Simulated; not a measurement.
# P: energy landscapes

This session takes P and sets out to break the symmetry and see whether a relaxation comes back.

Method: DFT r2SCAN, scalar-relativistic, plane waves, PAW.

2 further runs of the same task are left out: 2 set aside as unsound or not needed.

### Step 1. The structure to begin with

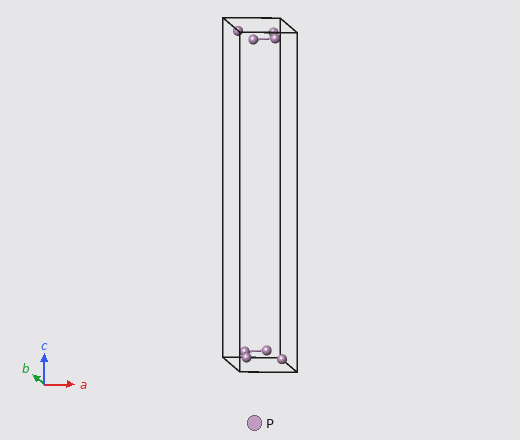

Start, viewed slightly off an axis; phosphorus pink.

Coordinates:

```cif
data_structure
_symmetry_space_group_name_H-M 'P 1'
_symmetry_Int_Tables_number 1
_cell_length_a 5.6852
_cell_length_b 5.6852
_cell_length_c 34.8586
_cell_angle_alpha 90.000
_cell_angle_beta 90.000
_cell_angle_gamma 109.270
_cell_volume 1063.54
loop_
_atom_site_label
_atom_site_type_symbol
_atom_site_fract_x
_atom_site_fract_y
_atom_site_fract_z
_atom_site_occupancy
P1 P 0.20426 0.79574 0.97013 1
P2 P 0.70426 0.29574 0.97013 1
P3 P 0.29574 0.70426 0.02987 1
P4 P 0.79574 0.20426 0.02987 1
P5 P 0.20426 0.29574 0.02987 1
P6 P 0.70426 0.79574 0.02987 1
P7 P 0.79574 0.70426 0.97013 1
P8 P 0.29574 0.20426 0.97013 1
```

It goes back to an entry of the Materials Project, which need not be the stable form.

It is built from the cell relaxed beforehand with the same method (132.94 Å³/atom).

### Step 2. The reference: the undisturbed cell on the scan's mesh

input.yaml

```yaml
crystal:
  lattice:
    - [-3.2904850314, 0.0, -4.6361281298]
    - [-3.2904850314, 0.0, 4.6361281298]
    - [0.0, 34.8586013306, 0.0]
  atoms:
    - { symbol: P, position: [0.2042583943, 0.7957416057, 0.9701265436] }
    - { symbol: P, position: [0.7042583943, 0.2957416057, 0.9701265436] }
    - { symbol: P, position: [0.2957416057, 0.7042583943, 0.0298734564] }
    - { symbol: P, position: [0.7957416057, 0.2042583943, 0.0298734564] }
    - { symbol: P, position: [0.2042583943, 0.2957416057, 0.0298734564] }
    - { symbol: P, position: [0.7042583943, 0.7957416057, 0.0298734564] }
    - { symbol: P, position: [0.7957416057, 0.7042583943, 0.9701265436] }
    - { symbol: P, position: [0.2957416057, 0.2042583943, 0.9701265436] }
basis:
  ecutwfc: 500
kpoints:
  mp_grid: { grid: [6, 6, 1] }
hamiltonian:
  xc: r2scan
scf:
  occupations: { method: gaussian, width: 0.05 }
output:
  forces: true
  stress: true
  eigenvalues: true
```

Launch:

```
> dft run input.yaml --threads 2 --pin off --max-ram 5120MiB --backend cpu --events-out ev --progress --plain --runs-dir out
```

What it wrote (excerpt; [...] marks lines left out):

```text
Warning: RAYON_NUM_THREADS=2 ignored (pool sized by the plan → 2); use --threads N
[...]
Pseudopotentials: kind: paw
Pseudopotential: P, paw, valence charge 5, recommended cutoff 500 eV (meta_gga), P.paw
Functional definition: r2SCAN
[...]
Crystal: 8 atoms, lattice volume = 1063.544 Å³
Basis set: ecut = 500 eV, 26945 PW (Γ), exchange–correlation on 180×180×1024 points (64 copies of the dense FFT grid, shifted against one another)
Bands: 28, of which v1, the nominal top of the filled ones, is band 20 counted from 1 (19 counted from 0)
Symmetry: 16 space group operations
Space group: Pmna (ITA 53), of the structure as read, at distance tolerance 1.0e-4 Å
k-points: 13 of 36
[...]
E sigma→0 (E₀):  -6073.044760 eV
Fermi energy:    -2.916057 eV
[...]
--- Forces (eV/Å), atoms counted from 1 ---
  atom   1  P      0.00000000    -0.00939835     0.00738530
  atom   2  P      0.00000000    -0.00939835     0.00738530
  atom   3  P      0.00000000     0.00939835    -0.00738530
  atom   4  P      0.00000000     0.00939835    -0.00738530
  atom   5  P      0.00000000     0.00939835     0.00738530
  atom   6  P     -0.00000000     0.00939835     0.00738530
  atom   7  P      0.00000000    -0.00939835    -0.00738530
  atom   8  P     -0.00000000    -0.00939835    -0.00738530
[...]
--- Stress (GPa, compression-positive) ---
       -0.014114       0.000000       0.000000
        0.000000       0.011826       0.000000
        0.000000       0.000000      -0.006131
  P = ⅓ Tr σ = -0.0028 GPa (-0.028 kbar)
--- Band table (eV; the first three rows and the last of 13) ---
[... band rows left out ...]
[...]
```

It took 34 s on 2 threads of Intel Xeon Platinum 8488C (Sapphire Rapids), shared host; peak memory 3.3 GiB.

The cell is repeated 2 times, 8 atoms in all. Reference values: F = -6073.0448 eV; pressure 0.00 GPa; largest force 0.012 eV/Å; gap on the mesh 1.10 eV.

### Step 3. Breaking the symmetry

A zone-boundary wave of random shape, sigma 0.05 Å. Displacements in the unstrained cell, with the mean shift removed:

```csv
atom,ux (Å),uy (Å),uz (Å)
P1,0.076,0.071,-0.028
P2,-0.076,-0.071,0.028
P3,-0.045,-0.002,-0.038
P4,0.045,0.002,0.038
P5,-0.044,0.044,-0.017
P6,0.044,-0.044,0.017
P7,-0.025,-0.057,0.029
P8,0.025,0.057,-0.029
```

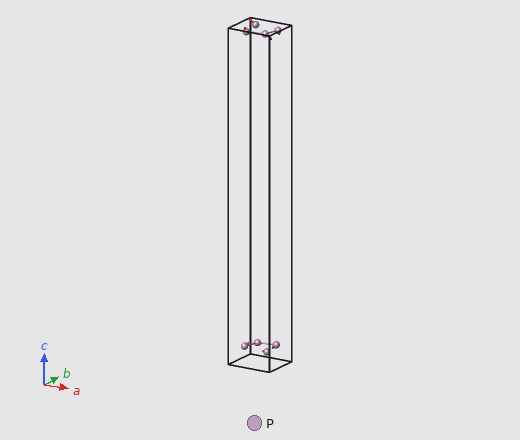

The displacements as arrows, enlarged. Each atom of the cell is drawn once.

### Step 4. The disturbed cell, one point

input.yaml

```yaml
crystal:
  lattice:
    - [-3.2904850314, 0.0, -4.6361281298]
    - [-3.2904850314, 0.0, 4.6361281298]
    - [0.0, 34.8586013306, 0.0]
  atoms:
    - { symbol: P, position: [0.1957129971, 0.7812287141, 0.9721744386] }
    - { symbol: P, position: [0.7128037915, 0.3102544973, 0.9680786486] }
    - { symbol: P, position: [0.3067137776, 0.7069565862, 0.0298041275] }
    - { symbol: P, position: [0.7847694338, 0.2015602024, 0.0299427853] }
    - { symbol: P, position: [0.2128081982, 0.3005442919, 0.0311346252] }
    - { symbol: P, position: [0.6957085904, 0.7909389195, 0.0286122876] }
    - { symbol: P, position: [0.7964228267, 0.7111775666, 0.9684880285] }
    - { symbol: P, position: [0.2950603847, 0.197339222, 0.9717650587] }
basis:
  ecutwfc: 500
kpoints:
  mp_grid: { grid: [6, 6, 1] }
hamiltonian:
  xc: r2scan
scf:
  occupations: { method: gaussian, width: 0.05 }
output:
  forces: true
  stress: true
  eigenvalues: true
```

Launch:

```
> dft run input.yaml --threads 2 --pin off --max-ram 5120MiB --backend cpu --events-out ev --progress --plain --runs-dir out
```

What it wrote (excerpt; [...] marks lines left out):

```text
Warning: RAYON_NUM_THREADS=2 ignored (pool sized by the plan → 2); use --threads N
[...]
Pseudopotentials: kind: paw
Pseudopotential: P, paw, valence charge 5, recommended cutoff 500 eV (meta_gga), P.paw
Functional definition: r2SCAN
[...]
Crystal: 8 atoms, lattice volume = 1063.544 Å³
Basis set: ecut = 500 eV, 26945 PW (Γ), exchange–correlation on 180×180×1024 points (64 copies of the dense FFT grid, shifted against one another)
[...]
  atom   5  P      0.82184854     0.21048747     0.15813576
  atom   6  P     -1.13785758    -0.21418315    -0.44568612
  atom   7  P      0.00714009     0.35967586     0.20442796
  atom   8  P     -0.07991420    -0.38542791    -0.14819073
[...]
--- Stress (GPa, compression-positive) ---
        0.055919      -0.012748       0.057137
       -0.012748       0.030862      -0.011485
        0.057138      -0.011485       0.080075
  P = ⅓ Tr σ = 0.0556 GPa (0.556 kbar)
--- Band table (eV; the first three rows and the last of 20) ---
[... band rows left out ...]
[...]
```

Run time: 67 s. Hardware: 2 threads of Intel Xeon Platinum 8488C (Sapphire Rapids), shared host; peak memory 3 GiB.

(Part 1 of 3 ends here.)
